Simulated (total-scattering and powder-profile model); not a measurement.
# Ripples and resolution in the pair distribution function of Sr₂ScFePO₃

Sr₂ScFePO₃ in the tetragonal space group P4/nmm; a = 4.082 Å and c = 16.069 Å (computed by DFT). G(r) was computed from the structure for X-rays, with the data cut at Q = 8, 16 and 30 Å⁻¹.

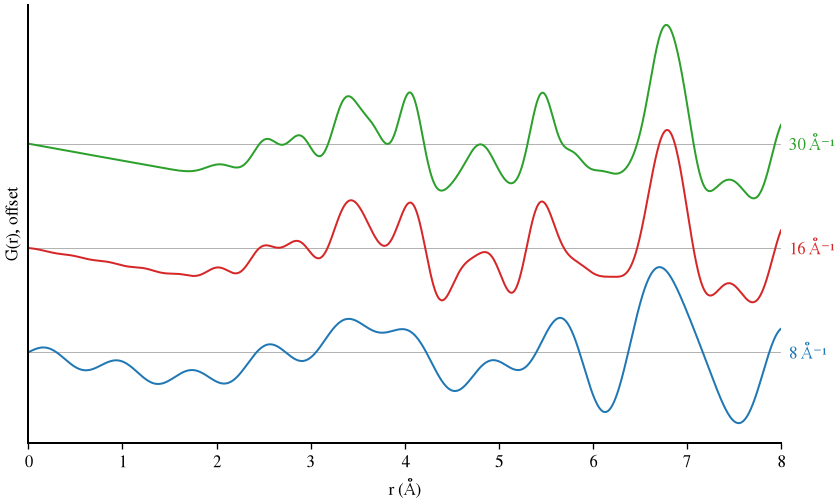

Two distances can be told apart only if they differ by about π/Q_max, which is 0.39 Å at 8 Å⁻¹ and 0.10 Å at 30 Å⁻¹. Thermal motion sets another limit: the pairs at the first distance alone give a peak about 0.38 Å wide, however far the data go. The cut also leaves ripples around every peak, with a period of about 2π/Q_max, 0.79 Å in the lowest curve. They are no distances, though they look like small peaks.
